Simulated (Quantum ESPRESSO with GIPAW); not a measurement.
# Why O(2) and O(1) differ in the NMR of KVO₃

KVO₃ in the orthorhombic space group Pbcm. The magnetic shielding tensors come from a GIPAW calculation (PBEsol, Quantum ESPRESSO), with the atoms as given. The method adds up four parts: the currents of the core electrons, of the valence electrons as smooth waves, and two corrections for what these waves miss close to the nucleus, one diamagnetic and one paramagnetic.

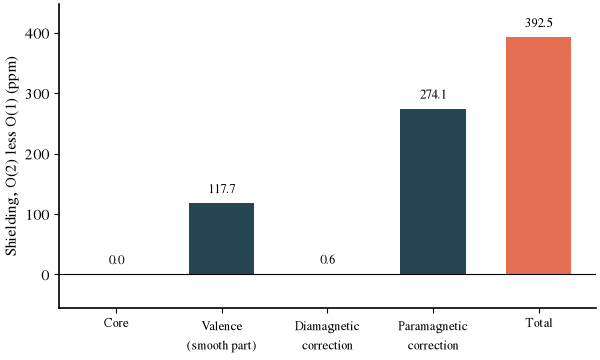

```
site                          neighbours   core  valence  diamagnetic corr. paramagnetic corr. shielding (ppm)
O(1)  one V and four K at 1.64 to 3.41 Å  270.5   −195.8               16.9              −740.8           −649.2
O(3)  one V and four K at 1.64 to 3.11 Å  270.5   −172.8               16.9              −686.0           −571.3
O(2)       the bridge V–O–V (angle 142°)  270.5    −78.1               17.5              −466.7           −256.7
```

O(2) is shielded by 392.5 ppm more than O(1). Most of this, 274.1 ppm, comes from the paramagnetic correction. The core, though it shields strongly, is taken from the free atom and drops out of the difference. Paramagnetic currents need empty states that the field can mix in, so they answer to bonding far more than diamagnetic ones do.

Measured cost: 27 min on 8 MPI ranks of Arm Neoverse V2, shared host (Quantum ESPRESSO's gipaw.x, NMR shieldings, PBEsol, KVO3, 20 atoms, k-mesh 5×2×4, cutoff 55 Ry). The earlier runs whose files it reads are not counted.

[This study's Quantum ESPRESSO runs used a patched development version (8.0dev).]
